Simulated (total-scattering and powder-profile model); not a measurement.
# NiAgO₂: G(r) from the crystal structure

NiAgO₂ in the hexagonal space group P6₃/mmc, with a = 2.999 Å and c = 12.315 Å (computed by DFT). The reduced pair distribution function G(r) below was computed from this structure for neutrons, with data up to Q = 25 Å⁻¹.

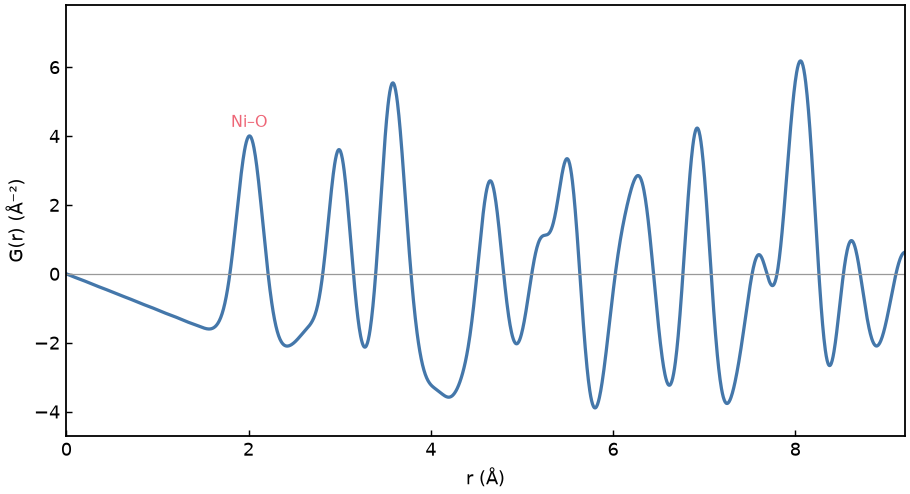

Ni–O pairs make the first peak, at 2.01 Å. In the structure Ni has six O neighbours at 2.00 Å. Ag–O pairs at 2.07 Å lie under the same peak or beside it. Next come O–O pairs at 2.66 Å. Below the first distance there are no pairs, so G(r) falls along −4πρ₀r, here with ρ₀ = 0.083 atoms/Å³.

```
 pair  distance (Å)  neighbours per first atom
 Ni–O          2.00                          6
 Ag–O          2.07                          2
  O–O          2.66                          3
Ag–Ag          3.00                          6
Ni–Ni          3.00                          6
  O–O          3.00                          6
Ni–Ag          3.53                          6
```
